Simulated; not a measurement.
# CaWO₄: crystal structure

CaWO₄, tetragonal, space group I4₁/a (No. 88), a = 5.217 Å and c = 11.261 Å. The picture shows the structure after relaxing cell and atoms with r²SCAN with rVV10 dispersion.

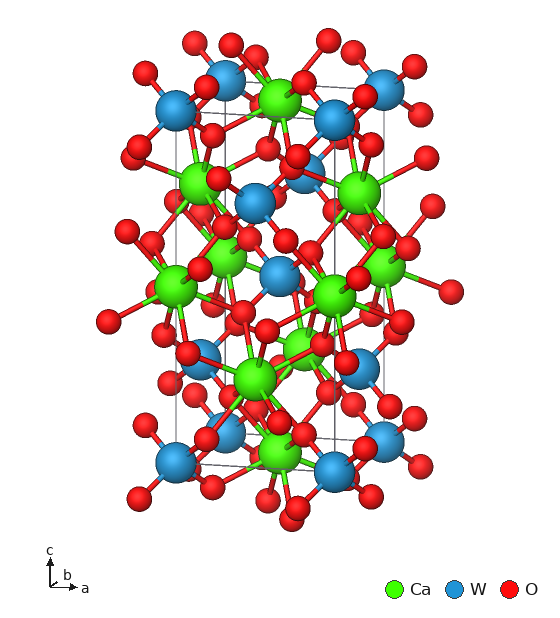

Thin lines mark the conventional cell. Atoms beyond the cell are drawn where they complete the neighbours of those inside.

Around each Ca lie eight O, 2.42–2.45 Å away. Around each W lie four O, at the corners of a tetrahedron, 1.79 Å away. No two WO₄ tetrahedra have an atom in common. Each O is bound to two Ca and one W. Taken together, the bonds run through the whole crystal in three dimensions.

The conventional cell holds 4 formula units in 306.5 Å³, which makes a density of 6.24 g/cm³.

The run (cell relaxation, r2SCAN+rVV10, CaWO4, 12 atoms, k-mesh 4×4×6, cutoff 500 eV) took 1.7 min on 8 threads of Arm Neoverse V1, shared host.
